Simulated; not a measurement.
# The cluster PdI2: trial inputs and their diagnosis

4 inputs were typed for the cluster PdI2. Each is run as it stands; the log then has to tell whether the result can be used.

Computed with an electronic-structure code, Gaussian basis. Level: the settings change from run to run.

7 further runs of the same task are left out: 2 that didn't finish, 5 set aside as unsound or not needed.

### 1 The molecule

An earlier r2SCAN-D4 in a triple-zeta def2 set relaxation fixed the geometry. Pd, I take a core potential in def2 sets; no spin-orbit term is included.

3 atoms, charge 0, spin multiplicity 1.

Atoms are counted from 1 here; the program's logs count them from 0.

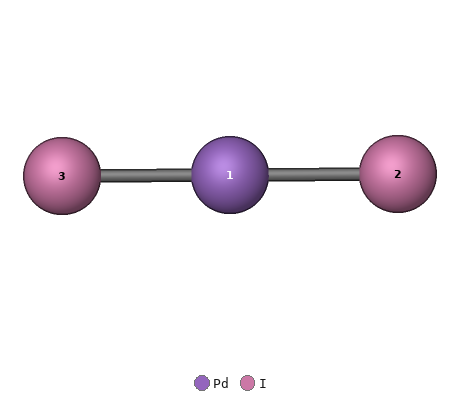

The structure; palladium purple, iodine pink; atoms are numbered from 1 in the order of the file.

### 2 Input 1

The input, in.yaml:

```yaml
crystal:
  periodic: [false, false, false]
  atoms:
    - {symbol: Pd, position_ang: [-0.000481, 0.000188, 0.000376]}
    - {symbol: I, position_ang: [-0.987503, 1.265839, -1.906727]}
    - {symbol: I, position_ang: [0.987985, -1.266027, 1.906350]}
basis:
  gaussian: {orbitals: def2-TZVPD}
total_charge: -1
magnetization: {spin_polarized: true, initial_magnetization: 1}
hamiltonian: {xc: {name: wB97X-V}}
scf: {lower_state_search: full}
output: {forces: true}
```

Run with:

```bash
$ dft run in.yaml --threads 4 --pin off --events-out ev --progress --plain --max-ram 3916MiB
```

The log of the run:

```text
Functional definition: wB97X-V
  name "wB97X-V"
  cite "Mardirossian & Head-Gordon, Phys. Chem. Chem. Phys. 16, 9904 (2014) doi:10.1039/C3CP54374A"
  cite "Becke, J. Chem. Phys. 107, 8554 (1997) doi:10.1063/1.475007"
  cite "Vydrov & Van Voorhis, J. Chem. Phys. 133, 244103 (2010) doi:10.1063/1.3521275"
  parameter omega = 0.3/bohr
  parameter cx = 0.167
  parameter cx1 = 0.603
  parameter cx2 = 1.194
  parameter css0 = 0.556
  parameter css1 = -0.257
  parameter cos0 = 1.219
  parameter cos1 = -1.850
  parameter b = 6.0
  parameter c = 0.01
  exchange = spin_sum(e_x_unif_sr(omega)*poly(b97_u_x, 1 - cx, cx1, cx2)) + cx*exact_x_sr(omega) + exact_x_lr(omega)
  correlation = spin_sum(e_c_pw_same_spin*poly(b97_u_same, css0, css1))
      + integral(e_c_pw_opposite_spin*poly(b97_u_opposite, cos0, cos1)) + vv10(b, c)
1245 factors; their error is unknown
303 factors; integrals over basis functions are off by at most 7.1e-5 eV
mean field evaluation 1: about -19684.6967 eV, gradient 1.2e1 eV
mean field evaluation 2: about -19684.9879 eV, gradient 1.5e1 eV
mean field evaluation 4: about -19685.6777 eV, gradient 1.9e0 eV
mean field evaluation 8: about -19685.7305 eV, gradient 2.0e-1 eV
mean field evaluation 16: about -19686.0758 eV, gradient 1.5e-4 eV
mean field evaluation 32: about -19686.1986 eV, gradient 6.4e-2 eV
mean field evaluation 64: about -19676.2537 eV, gradient 2.4e1 eV
mean field evaluation 96: about -19686.1694 eV, gradient 2.0e0 eV
mean field evaluation 128: about -19686.1457 eV, gradient 1.3e0 eV
Error: SIGTERM received: run cancelled behind 132 evaluations of the mean field
```

Run time: 3 min. Hardware: 4 threads of Arm Neoverse N1, shared host.

What is wrong: The clock ran out, after 132 evaluations of the mean field. It gives no final result. The size of the job: 3 atoms, 158 basis functions. The cure: allow more time or more cores. The input also asks for charge -1 and multiplicity 2, not those of the species named; set them back first.

### 3 Input 2

The input, in.yaml:

```yaml
crystal:
  periodic: [false, false, false]
  atoms:
    - {symbol: Pd, position_ang: [-0.000481, 0.000188, 0.000376]}
    - {symbol: I, position_ang: [-0.987503, 1.265839, -1.906727]}
    - {symbol: I, position_ang: [0.987985, -1.266027, 1.906350]}
basis:
  gaussian: {orbitals: def2-TZVPP, nuclear_model: gaussian}
magnetization: {spin_polarized: true, initial_magnetization: 0}
hamiltonian: {xc: {name: BHLYP}, dispersion: d3bjatm}
scf: {omitted_lower_state_checks: [starts]}
output: {forces: true}
```

The command is unchanged.

The log of the run:

```text
Functional definition: BHLYP
  name "BHLYP"
  cite "Becke, J. Chem. Phys. 98, 1372 (1993) doi:10.1063/1.464304"
  cite "Becke, Phys. Rev. A 38, 3098 (1988) doi:10.1103/PhysRevA.38.3098"
  cite "Lee, Yang & Parr, Phys. Rev. B 37, 785 (1988) doi:10.1103/PhysRevB.37.785"
  parameter a = 0.5
  exchange = (1 - a)*b88_x + a*exact_x
  correlation = lyp_c
these checks for a lower state are left out or cut short: starts
1369 factors; their error is unknown
mean field evaluation 1: about -19667.2172 eV, gradient 4.4e1 eV
mean field evaluation 2: about -19582.9971 eV, gradient 1.6e2 eV
mean field evaluation 4: about -19675.6753 eV, gradient 9.0e0 eV
mean field evaluation 8: about -19676.0093 eV, gradient 2.7e-2 eV
mean field evaluation 16: about -19677.2109 eV, gradient 6.3e-4 eV
mean field evaluation 32: about -19677.7894 eV, gradient 2.8e0 eV
mean field evaluation 64: about -19678.0731 eV, gradient 2.0e-1 eV
Error: SIGTERM received: run cancelled behind 79 evaluations of the mean field
```

It took 3 min on 4 threads of Arm Neoverse N1, shared host.

**Diagnosis.** The run was stopped at its time limit, after 79 evaluations of the mean field. The size of the job: 3 atoms, 156 basis functions. Remedy: restart with a longer limit.

### 4 Input 3

The input, in.yaml:

```yaml
crystal:
  periodic: [false, false, false]
  atoms:
    - {symbol: Pd, position_ang: [-0.000481, 0.000188, 0.000376]}
    - {symbol: I, position_ang: [-0.987503, 1.265839, -1.906727]}
    - {symbol: I, position_ang: [0.987985, -1.266027, 1.906350]}
basis:
  gaussian: {orbitals: def2-SVP, fitting: {mean_field: def2-universal-jkfit}}
total_charge: -2
magnetization: {spin_polarized: true, initial_magnetization: 0}
hamiltonian: {xc: {name: wB97M-V}}
scf: {omitted_lower_state_checks: [starts]}
output: {forces: true}
```

Launched as before.

The log of the run (excerpt; [...] marks lines left out):

```text
Functional definition: wB97M-V
  name "wB97M-V"
  cite "Mardirossian & Head-Gordon, J. Chem. Phys. 144, 214110 (2016) doi:10.1063/1.4952647"
  cite "Becke, J. Chem. Phys. 107, 8554 (1997) doi:10.1063/1.475007"
  cite "Vydrov & Van Voorhis, J. Chem. Phys. 133, 244103 (2010) doi:10.1063/1.3521275"
  # Of w^i u^j: cxij and so on, Table III.
[...]
  gx(w, u) = 1 - cx + cx01*u + cx10*w
  gss(w, u) = css00 + css04*u^4 + css10*w + css20*w^2 + css43*w^4*u^3
  gos(w, u) = cos00 + cos10*w + (cos20 + cos21*u)*w^2 + (cos60 + cos61*u)*w^6
[...]
      + integral(e_c_pw_mod_opposite_spin*gos(b97_w_opposite, b97_u_opposite)) + vv10(b, c)
[...]
691 factors; integrals over basis functions are off by at most 4.9e-2 eV
691 factors; integrals over basis functions are off by at most 7.8e-6 eV
[...]
mean field -19680.87162092 eV, -723.2586918950 hartree, gradient 6.3e-5 eV, S^2 0.000000; 0 other end points of the search recorded, 0 dependent functions left out
[...]
reference -19680.87166188 eV, -723.2586934002 hartree; 35, 35 occupied and 48, 48 virtual orbitals, 691 factors
Total energy: -19680.87166188 eV, -723.2586934002 hartree
Atom 0 at    -0.000481     0.000188     0.000376 Å, force    -0.000142     0.000055     0.000110 eV/Å
Atom 1 at    -0.987503     1.265839    -1.906727 Å, force    -0.621287     0.796330    -1.199397 eV/Å
Atom 2 at     0.987985    -1.266027     1.906350 Å, force     0.621428    -0.796385     1.199286 eV/Å
Dipole moment:     0.000201    -0.000079    -0.000157 e Å
Checks for a lower state left out: starts
```

Wall time 12 s (4 threads of Arm Neoverse N1, shared host); peak memory 0.56 GiB.

**Diagnosis.** The run converged, but a converged run isn't a right one. The charge is far from anything that the molecule holds. It asks for charge -2; the species has 0. Its energy belongs to another ion. Cure: type the charge that the molecule really has.

### 5 Input 4

The input, in.yaml:

```yaml
crystal:
  periodic: [true, true, true]
  atoms:
    - {symbol: Pd, position_ang: [-0.000481, 0.000188, 0.000376]}
    - {symbol: I, position_ang: [-0.987503, 1.265839, -1.906727]}
    - {symbol: I, position_ang: [0.987985, -1.266027, 1.906350]}
basis:
  gaussian: {orbitals: def2-mTZVPP}
hamiltonian: {xc: {name: wB97X-V}}
scf: {omitted_lower_state_checks: [starts]}
output: {forces: true}
```

Launched as before.

The log of the run:

```text
Error: YAML parse error: error: line 2 column 3: crystal: missing field `lattice` (a structure is typed as `lattice` and `atoms`, a molecule's as `atoms` in Å alone, or read from a run's directory, `checkpoint`)
 --> <input>:2:3
  |
1 | crystal:
2 |   periodic: [true, true, true]
  |   ^ crystal: missing field `lattice` (a structure is typed as `lattice` and `atoms`, a molecule's as `atoms` in Å alone, or read from a run's directory, `checkpoint`)
3 |   atoms:
4 |     - {symbol: Pd, position_ang: [-0.000481, 0.000188, 0.000376]}
  |
```

Wall time 0.05 s (4 threads of Arm Neoverse N1, shared host).

What is wrong: Refused before any calculation. The molecule is marked periodic without a cell. To mend it, set periodic to false, or give a lattice.

### 6 Summary

```
input                level      ended                                                    cause    time
    1   wB97X-V/def2-TZVPD    timeout                                           the time limit   3 min
    2     BHLYP/def2-TZVPP    timeout                                           the time limit   3 min
    3     wB97M-V/def2-SVP  converged  the charge is far from anything that the molecule holds    12 s
    4  wB97X-V/def2-mTZVPP    refused           the molecule is marked periodic without a cell  0.05 s
```

**Reading.** 2 timeout, 1 converged, 1 refused. A refusal costs next to no computing time. The dangerous case is the input that converges on a wrong geometry, charge, spin, basis or grid: often only a look at the input shows it.

A small anion of this charge may not be bound in the gas phase; the finite basis can hold electrons that would leave.
